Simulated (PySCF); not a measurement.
# Run report: PO3 (charge −1), localise calculation

PO3 (metaphosphate (po31-) (8ci,9ci)), charge −1, SMILES O=P(=O)[O-], computed with O3LYP/aug-cc-pVDZ-DK, RKS, dispersion D4, sfX2C (PySCF 2.14.0).

The geometry comes from this level: GFN2-xTB.

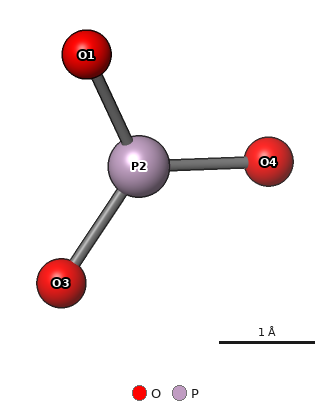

The structure as given in the input (ball-and-stick view, seen at a tilt; atoms are numbered from 1 in the order of the input).

### Input (job.py)
```python
import numpy
from pyscf import gto, dft, lo

mol = gto.M(
    atom='input.xyz',
    basis='aug-cc-pvdz-dk',
    charge=-1,
    verbose=4,
    max_memory=1860,
)

mf = dft.RKS(mol)
mf.xc = 'o3lyp'
mf = mf.sfx2c1e()
mf.disp = 'd4'
mf.kernel()

e_final = mf.e_tot
print(f'total energy: {e_final:.8f} hartree')
occ = mf.mo_coeff[:, 8:mol.nelec[0]]
loc = lo.ibo.ibo(mol, occ)
r1 = numpy.einsum('xij,ip,jp->px', mol.intor('int1e_r'), loc, loc)
spread = numpy.einsum('ij,ip,jp->p', mol.intor('int1e_r2'), loc, loc) - (r1 ** 2).sum(1)
centres = r1 * 0.529177
print('orbital  centre (A)  spread (bohr^2)')
for i, (c, s) in enumerate(zip(centres, spread), 1):
    print('%3d %9.4f %9.4f %9.4f %9.4f' % (i, *c, s))
```

### File input.xyz
```
4
O3P
O      0.579960    -0.419440    -1.297400
P      0.000330     0.000460    -0.000130
O     -1.057020     1.037780     0.038020
O      0.476740    -0.618790     1.259510
```

Hardware: 1 thread of Arm Neoverse V1, 24 GiB of memory available, shared host.

Launched with:
```bash
OMP_NUM_THREADS=1 python job.py
```

### Log
```
PySCF version 2.14.0

[INPUT] num. atoms = 4
[INPUT] num. electrons = 40
[INPUT] charge = -1
[INPUT] spin (= nelec alpha-beta = 2S) = 0
[INPUT] symmetry False subgroup None
[INPUT] Mole.unit = angstrom
[INPUT] Symbol           X                Y                Z      unit          X                Y                Z       unit  Magmom
[INPUT]  1 O      0.579960000000  -0.419440000000  -1.297400000000 AA    1.095965563203  -0.792626725688  -2.451730674011 Bohr   0.0
[INPUT]  2 P      0.000330000000   0.000460000000  -0.000130000000 AA    0.000623609621   0.000869274017  -0.000245664396 Bohr   0.0
[INPUT]  3 O     -1.057020000000   1.037780000000   0.038020000000 AA   -1.997478308188   1.961119977551   0.071847387256 Bohr   0.0
[INPUT]  4 O      0.476740000000  -0.618790000000   1.259510000000 AA    0.900908032625  -1.169343628620   2.380128951151 Bohr   0.0

nuclear repulsion = 168.141609801584
number of shells = 32
number of NR pGTOs = 155
number of NR cGTOs = 96
basis = aug-cc-pvdz-dk
ecp = {}

******** <class 'pyscf.x2c.sfx2c1e.sfX2C1eRKS'> ********
method = sfX2C1eRKS
initial guess = minao
damping factor = 0
level_shift factor = 0
DIIS = <class 'pyscf.scf.diis.CDIIS'>
diis_start_cycle = 1
diis_space = 8
diis_damp = 0
SCF conv_tol = 1e-09
SCF conv_tol_grad = None
SCF max_cycles = 50
direct_scf = True
direct_scf_tol = 1e-13
XC library pyscf.dft.libxc version 7.0.0
    S. Lehtola, C. Steigemann, M. J.T. Oliveira, and M. A.L. Marques.,  SoftwareX 7, 1–5 (2018)
XC functionals = o3lyp
    W.-M. Hoe, A. J. Cohen, and N. C. Handy.,  Chem. Phys. Lett. 341, 319–328 (2001)
    A. J. Cohen and N. C. Handy.,  Mol. Phys. 99, 607 (2001)
radial grids:
    Treutler-Ahlrichs [JCP 102, 346 (1995); DOI:10.1063/1.469408] (M4) radial grids

becke partition: Becke, JCP 88, 2547 (1988); DOI:10.1063/1.454033
pruning grids: <function nwchem_prune>
grids dens level: 3
symmetrized grids: False
atomic radii adjust function: <function treutler_atomic_radii_adjust>
small_rho_cutoff = 0

******** <class 'pyscf.x2c.sfx2c1e.SpinFreeX2CHelper'> ********
approx = 1e
xuncontract = 1
Set gradient conv threshold to 3.16228e-05
Initial guess from minao.
tot grids = 61432
Calc dispersion correction with DFTD4.
Parameters: xc=o3lyp, atm=True
init E= -568.690900955483
  HOMO = -0.403955620218217  LUMO = -0.104914386785904  gap/eV = 8.13733
cycle= 1 E= -567.729599495525  delta_E= 0.961  |g|= 1.33  |ddm|= 2.35
  HOMO = 0.135142036378979  LUMO = 0.139627346338077  gap/eV = 0.12205
cycle= 2 E= -565.522868481563  delta_E= 2.21  |g|= 3.04  |ddm|= 34.6
  HOMO = -0.124586846073314  LUMO = 0.0845569892989655  gap/eV = 5.69109
cycle= 3 E= -568.062318305396  delta_E= -2.54  |g|= 0.257  |ddm|= 34.5
  HOMO = -0.0455149973618902  LUMO = 0.122840032054274  gap/eV = 4.58117
cycle= 4 E= -568.076265526664  delta_E= -0.0139  |g|= 0.103  |ddm|= 0.323
  HOMO = -0.0526230330844601  LUMO = 0.119976716296063  gap/eV = 4.69668
cycle= 5 E= -568.078817455178  delta_E= -0.00255  |g|= 0.00815  |ddm|= 0.099
  HOMO = -0.0525765190857466  LUMO = 0.120613020689411  gap/eV = 4.71273
cycle= 6 E= -568.078799100222  delta_E= 1.84e-05  |g|= 0.0127  |ddm|= 0.0165
  HOMO = -0.0525753986996005  LUMO = 0.120667655685112  gap/eV = 4.71418
cycle= 7 E= -568.078831960673  delta_E= -3.29e-05  |g|= 0.00039  |ddm|= 0.00887
  HOMO = -0.0525927744597992  LUMO = 0.120655360272663  gap/eV = 4.71432
cycle= 8 E= -568.078831988563  delta_E= -2.79e-08  |g|= 2.85e-05  |ddm|= 0.000352
  HOMO = -0.0525972909113306  LUMO = 0.120651514406539  gap/eV = 4.71434
cycle= 9 E= -568.078831988657  delta_E= -9.44e-11  |g|= 2.01e-05  |ddm|= 4.35e-05
  HOMO = -0.0525968588795354  LUMO = 0.120651873584436  gap/eV = 4.71434
```

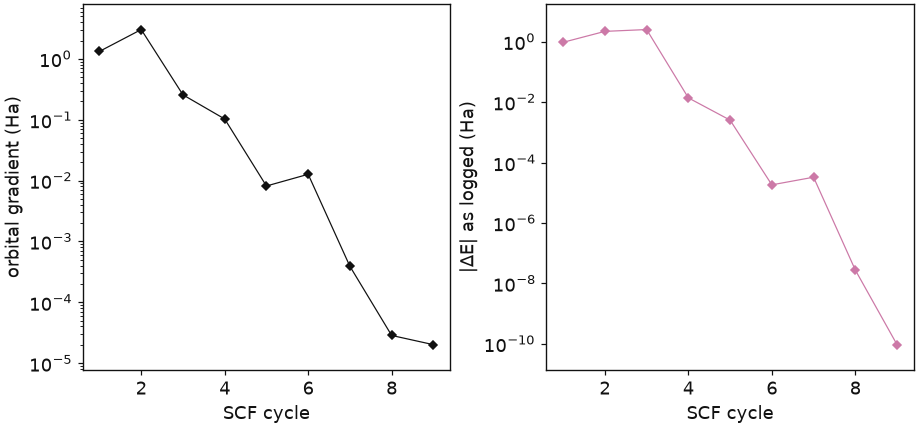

Convergence of the self-consistent field: orbital gradient and size of the energy change against the SCF cycle. The residual comes down, with one marked jump up, by a factor of about 2.5, at step 2.

```
Extra cycle  E= -568.078831988209  delta_E= 4.48e-10  |g|= 5.12e-05  |ddm|= 4.85e-05
converged SCF energy = -568.078831988209
total energy: -568.07883199 hartree
 Iterative localization: IB/P4/2x2, 10 iter; Final gradient 8.60e-10
orbital  centre (A)  spread (bohr^2)
  1   -1.2618    1.2390    0.0455    1.8470
  2    0.6925   -0.5007   -1.5489    1.8471
  3    0.5691   -0.7386    1.5035    1.8470
  4    0.3055   -0.3954    0.8060    1.7235
  5   -0.8982    0.8813    0.0322    3.4876
  6   -0.6759    0.6646    0.0244    1.7221
  7    0.3716   -0.2679   -0.8302    1.7219
  8    0.5350   -0.3868   -1.1967    2.9456
  9    0.4398   -0.5708    1.1619    2.9461
 10    0.4924   -0.3566   -1.1022    3.4875
 11    0.4047   -0.5260    1.0700    3.4886
 12   -0.9749    0.9573    0.0350    2.9456
```

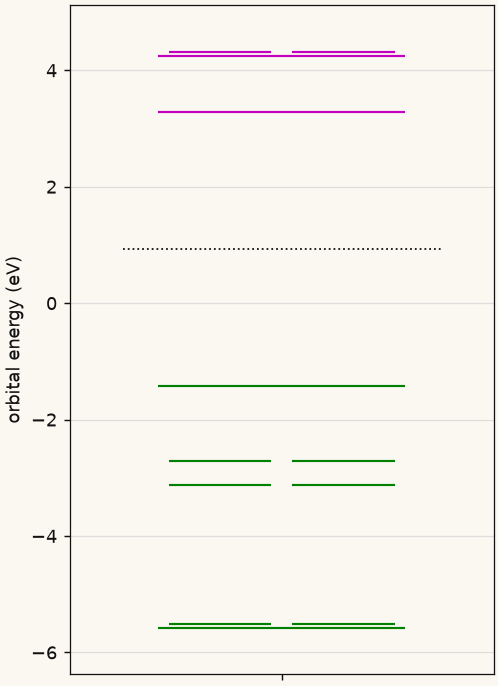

Orbital energies near the frontier; the dotted line parts filled from empty levels, and levels within 0.02 eV of each other stand side by side. Highest filled −1.43 eV, lowest empty 3.28 eV, 4.71 eV apart.

### Summary

```csv
quantity,value
outcome,converged
total energy,−568.078832 hartree
dispersion energy,−0.005388 hartree
basis functions,96
HOMO,−1.43 eV
LUMO,3.28 eV
wall time,6.3 s
peak memory,0.42 GiB
```

### Remarks

Also noted for this run: dipole of an ion depends on the origin.
